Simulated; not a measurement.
# EuGa4: which magnetic order is lowest

Does EuGa4 prefer parallel or opposed moments?

Main program and level: unnamed code; LDA with U = 6 eV on Eu f; plane-wave spin-polarised DFT, collinear, default PAW files, self-consistent single point.

**What experiment says.**

“Weyl nodal ring states and Landau quantization with very large magnetoresistance in square-net magnet EuGa4” (2022, arxiv:2208.06407) reports for EuGa4, BaAl4-type tetragonal, by isothermal magnetisation (single crystal, spin-polarised phase, 2 K): moment (saturation moment per Eu, field along c above 7.4 T) 7 μB [field-induced spin-polarised phase above 7.4 T, not the zero-field antiferromagnetic …].

This is a report of a sequence of runs, with most program output left out.

The database entry behind the starting cell differs from later determinations by our own check (about 0.5 % long), so it need not match the best structure at ambient conditions.

In doubt: couplings from runs with rigid moments are approximate, which bears on exchange couplings and what follows from them.

**1. The starting structure**

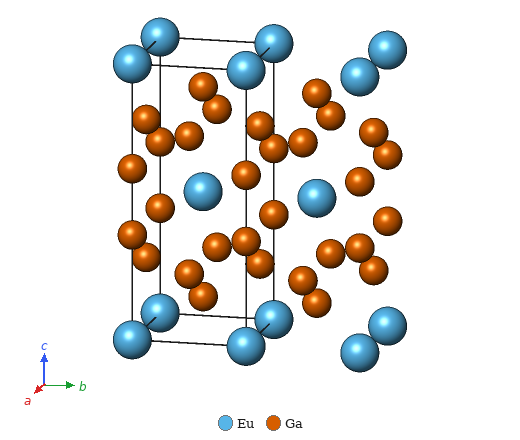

The starting structure, seen slightly off an axis (europium blue, gallium orange). 1×2×1 cells are drawn. This picture shows the conventional cell, with its axes. Some periodic images of atoms are drawn too.

**2. Start 1: ferro +**

A self-consistent run from these starting moments shows which magnetic state they lead to.

All moments start parallel, the simplest order.

File input.yaml:

```yaml
crystal:
  lattice:
    - [-2.21, 2.21, 5.36]
    - [2.21, -2.21, 5.36]
    - [2.21, 2.21, -5.36]
  atoms:
    - { symbol: Eu, position: [0.0, 0.0, 0.0], spin: 7.0 }
    - { symbol: Ga, position: [0.75, 0.25, 0.5] }
    - { symbol: Ga, position: [0.25, 0.75, 0.5] }
    - { symbol: Ga, position: [0.38, 0.38, 0.0] }
    - { symbol: Ga, position: [0.62, 0.62, 0.0] }
magnetization:
  spin_polarized: true
kpoints:
  mp_grid: { grid: [12, 12, 12] }
hamiltonian:
  xc: lda
  hubbard:
    sites: [{ species: Eu, l: f, u_eff: 6.0 }]
    projectors: ortho-atomic
scf:
  occupations: { method: fermi_dirac, width: 0.15 }
checkpoint:
  write: ground.run
  compress: false
  write_wavefunctions: false
  write_every: 100000
```

Run with:

```bash
$ dft run input.yaml --threads 4 --pin off --max-ram 8192MiB --backend cpu --events-out ev --progress --plain --runs-dir out
```

Wall time 74 s (4 threads of Arm Neoverse V1, shared host); peak memory 1.5 GiB; 4.6 min of CPU time.

Site moment by atom:

| atom | site moment (μB) |
| --- | --- |
| Eu1 | 6.95 |
| Ga2 | -0.01 |
| Ga3 | -0.01 |
| Ga4 | -0.01 |
| Ga5 | -0.01 |

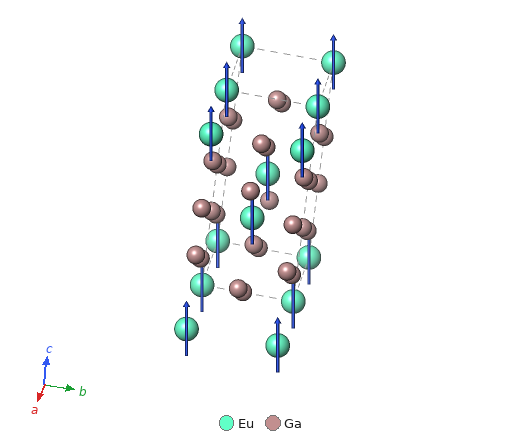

Site moment as arrows, the longest 6.95 μB. Up and down stand for the sign. Arrows give size and sign along the axis of quantisation, drawn up and down the page. 2×1×1 conventional cells are drawn. Some periodic images of atoms are drawn too.

The run ends ferromagnetic, with moments up to 6.95 μB.

**3. Start 2: antiferro q=(0,0,1/2) +−**

Wavevectors q are in fractions of the reciprocal vectors of the first cell as typed.

Now an order with opposed moments, at the same cutoff and smearing.

This order needs a doubled cell of 10 atoms.

input.yaml, the sections that differ from step 2:

```yaml
crystal:
  lattice:
    - [-2.21, 2.21, 5.36]
    - [2.21, -2.21, 5.36]
    - [4.42, 4.42, -10.72]
  atoms:
    - { symbol: Eu, position: [0.0, 0.0, 0.0], spin: 7.0 }
    - { symbol: Eu, position: [0.0, 0.0, 0.5], spin: -7.0 }
    - { symbol: Ga, position: [0.75, 0.25, 0.25] }
    - { symbol: Ga, position: [0.75, 0.25, 0.75] }
    - { symbol: Ga, position: [0.25, 0.75, 0.25] }
    - { symbol: Ga, position: [0.25, 0.75, 0.75] }
    - { symbol: Ga, position: [0.38, 0.38, 0.0] }
    - { symbol: Ga, position: [0.38, 0.38, 0.5] }
    - { symbol: Ga, position: [0.62, 0.62, 0.0] }
    - { symbol: Ga, position: [0.62, 0.62, 0.5] }
kpoints:
  mp_grid: { grid: [12, 12, 6] }
# magnetization, hamiltonian, scf, checkpoint: as in step 2
```

Elapsed: 5.8 min, on 4 threads; peak memory 4.5 GiB.

Site moment by atom:

| atom | site moment (μB) |
| --- | --- |
| Eu1 | 6.95 |
| Eu2 | -6.95 |
| Ga3 | 0.00 |
| Ga4 | 0.00 |
| Ga5 | 0.00 |
| Ga6 | 0.00 |
| Ga7 | 0.00 |
| Ga8 | 0.00 |
| Ga9 | 0.00 |
| Ga10 | 0.00 |

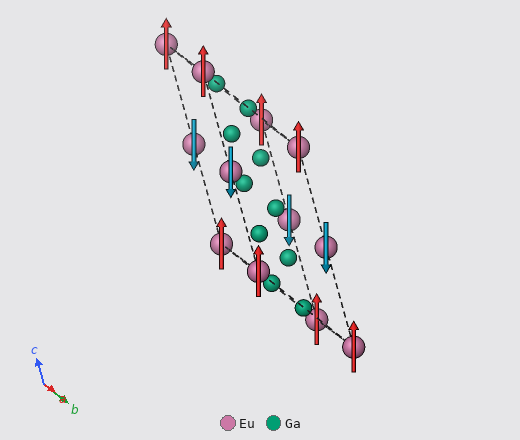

Site moment as arrows, the longest 6.95 μB. Up and down stand for the sign. Arrows give size and sign along the axis of quantisation, drawn up and down the page. The two directions have two colours. Some periodic images of atoms are drawn too.

The run ends antiferromagnetic, with moments up to 6.95 μB.

**4. Start 3: antiferro q=(1/2,1/2,1/2) +−**

The cell is doubled to 10 atoms to hold this order.

This run holds the same structure in another cell (a 6.205 → 12.409 Å, b 6.205 → 10.720 Å, c 12.409 → 4.420 Å, α 138.3 → 90.0°, β 138.3 → 69.1°, γ 60.5 → 30.2°).

input.yaml, the sections that differ from step 3:

```yaml
crystal:
  lattice:
    - [-4.42, 4.42, 10.72]
    - [0.0, 0.0, 10.72]
    - [0.0, 4.42, 0.0]
  atoms:
    - { symbol: Eu, position: [0.0, 0.0, 0.0], spin: 7.0 }
    - { symbol: Eu, position: [0.5, 0.0, 0.0], spin: -7.0 }
    - { symbol: Ga, position: [0.0, 0.25, 0.5] }
    - { symbol: Ga, position: [0.5, 0.25, 0.5] }
    - { symbol: Ga, position: [0.5, 0.75, 0.5] }
    - { symbol: Ga, position: [0.0, 0.75, 0.5] }
    - { symbol: Ga, position: [0.0, 0.38, 0.0] }
    - { symbol: Ga, position: [0.5, 0.38, 0.0] }
    - { symbol: Ga, position: [0.0, 0.62, 0.0] }
    - { symbol: Ga, position: [0.5, 0.62, 0.0] }
kpoints:
  mp_grid: { grid: [6, 12, 12] }
# magnetization, hamiltonian, scf, checkpoint: as in step 3
```

The job ended after 4 min (4 threads; peak memory 3.2 GiB).

Site moment by atom:

| atom | site moment (μB) |
| --- | --- |
| Eu1 | 6.96 |
| Eu2 | -6.96 |
| Ga3 | 0.00 |
| Ga4 | 0.00 |
| Ga5 | 0.00 |
| Ga6 | 0.00 |
| Ga7 | 0.00 |
| Ga8 | 0.00 |
| Ga9 | 0.00 |
| Ga10 | 0.00 |

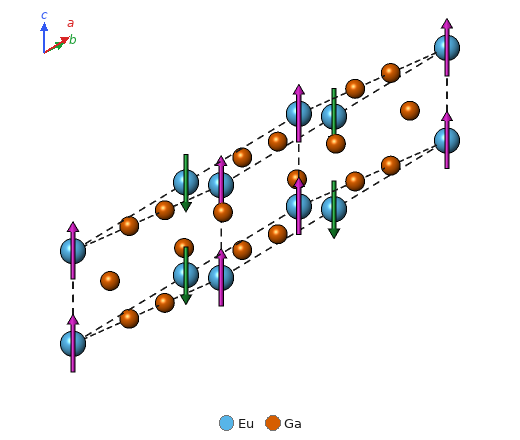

Site moment as arrows, the longest 6.96 μB. Up and down stand for the sign. Arrows give size and sign along the axis of quantisation, drawn up and down the page. The two directions have two colours. Some periodic images of atoms are drawn too.

The run ends antiferromagnetic, with moments up to 6.96 μB, 0.575 meV an atom below the first run in free energy.

**5. Start 4: antiferro q=(0,1/2,0) +−**

The cell is doubled to 10 atoms to hold this order.

This run holds the same structure in another cell (a 12.409 → 6.205 Å, b 10.720 → 12.409 Å, c 4.420 → 6.205 Å, α 90.0 → 138.3°, β 69.1 → 138.3°, γ 30.2 → 60.5°).

input.yaml, the sections that differ from step 4:

```yaml
crystal:
  lattice:
    - [-2.21, 2.21, 5.36]
    - [4.42, -4.42, 10.72]
    - [2.21, 2.21, -5.36]
  atoms:
    - { symbol: Eu, position: [0.0, 0.0, 0.0], spin: 7.0 }
    - { symbol: Eu, position: [0.0, 0.5, 0.0], spin: -7.0 }
    - { symbol: Ga, position: [0.75, 0.125, 0.5] }
    - { symbol: Ga, position: [0.75, 0.625, 0.5] }
    - { symbol: Ga, position: [0.25, 0.375, 0.5] }
    - { symbol: Ga, position: [0.25, 0.875, 0.5] }
    - { symbol: Ga, position: [0.38, 0.19, 0.0] }
    - { symbol: Ga, position: [0.38, 0.69, 0.0] }
    - { symbol: Ga, position: [0.62, 0.31, 0.0] }
    - { symbol: Ga, position: [0.62, 0.81, 0.0] }
kpoints:
  mp_grid: { grid: [12, 6, 12] }
# magnetization, hamiltonian, scf, checkpoint: as in step 4
```

The job ended after 6.5 min (4 threads; peak memory 6.6 GiB).

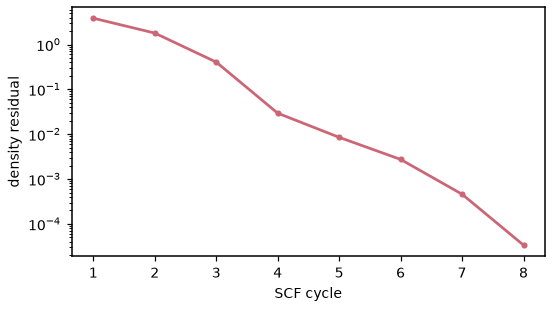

Residual by cycle in this run.

The run was cut off at its time limit.

After 8 cycles the residual stands at 3.4e-5.

**6. Ranking**

Lowest of the starts tried; no proof of the ground state. Ranking, by row:

| typed order | final state | order kept | energy over the lowest (meV an atom) | energy (meV a magnetic atom) | largest moment (μB) | net moment (μB a cell) | atoms |
| --- | --- | --- | --- | --- | --- | --- | --- |
| antiferro q=(1/2,1/2,1/2) +- | antiferromagnetic | yes | 0 | 0 | 6.956 | 0 | 10 |
| ferro + | ferromagnetic | yes | 0.575 | 2.875 | 6.946 | 7.029 | 5 |
| antiferro q=(0,0,1/2) +- | antiferromagnetic | yes | 0.613 | 3.064 | 6.95 | 0 | 10 |

**7. Do the couplings give these energies?**

Couplings from a run on the lowest state (rigid moments), for some of the shells:

| pair | distance (Å) | mean J (meV) | range within the shell (meV) |
| --- | --- | --- | --- |
| Eu–Eu | 4.42 | 0.182 | 0 |
| Eu–Eu | 6.20 | 0.0049 | 0 |
| Eu–Eu | 6.25 | 0.0280 | 0 |
| Eu–Eu | 8.81 | -0.0369 | 0 |
| Eu–Eu | 8.84 | 0.00103 | 0 |
| Eu–Eu | 9.88 | 0.00728 | 0 |
| Eu–Eu | 10.72 | 0.0225 | 0 |

With E = −Σ J e·e over ordered pairs, summed pair by pair out to 10.80 Å, the orders cost (meV a magnetic atom):

| typed order | self-consistent | from the couplings |
| --- | --- | --- |
| antiferro q=(1/2,1/2,1/2) +- | 0.0 | 0.0 |
| ferro + | 2.9 | 2.1 |
| antiferro q=(0,0,1/2) +- | 3.1 | 2.6 |

**8. Results**

- lowest state found: antiferromagnetic (typed antiferro q=(1/2,1/2,1/2) +−)
- largest site moment in that state: 6.96 μB
- net moment a cell in that state: 0 μB
- next state: ferromagnetic, 2.88 meV a magnetic atom higher

In words: Of the runs that finished, the antiferromagnetic state from the start «antiferro q=(1/2,1/2,1/2) +−» lies lowest, with moments up to 6.96 μB, 2.9 meV a magnetic atom below the next, a ferromagnetic state. The moments on Eu change by no more than 1 % between the orders, so they keep their size. The couplings rank the orders as the self-consistent runs do; the largest miss is 0.774 meV, on an order at 2.88 meV. Not in the ranking, since the run did not finish: «antiferro q=(0,1/2,0) +−».

**Limits.** Only free energies at a smearing of 0.15 eV are compared; with states at the Fermi level the differences shift at zero width. Only the starts of this study were tried; further patterns, canted and longer-period orders are not in the ranking. Computed site moments are spin alone, and a bulk measurement is set against the net moment of the parallel state; measured ones hold the orbital part as well. The cell is a database entry; whether it is the phase that this substance takes at low temperature was not checked, so the results belong to this structure alone. The 4f shell is half filled, so it carries no orbital moment to first order.

Calculation against experiment:

| quantity | measured | LDA with U = 6 eV on Eu f |
| --- | --- | --- |
| moment (net of the parallel state, a Eu) (μB) | 7 | 7.03 (+0.4 %) |

Measured values from arxiv:2208.06407 (2022).

**Verdict.** The moment is off by +0.4 %. No cell relaxation is part of this session.

[Logs and program files are shortened in this print: banners, set-up blocks, solver, clock and traceback lines can be left out without a mark of their own.]

[Logs are printed without paths, hosts, clocks, repeated set-up lines and the standing remarks that a program may print on its own settings, such as how far it seeks lower states.]

[Hosts, paths, dates, database ids (printed as entryN), source tags and the programs' standing remarks are cut or masked in the printed files.]

[Where a cell is said to come from a database of computed structures, the database is the Materials Project.]
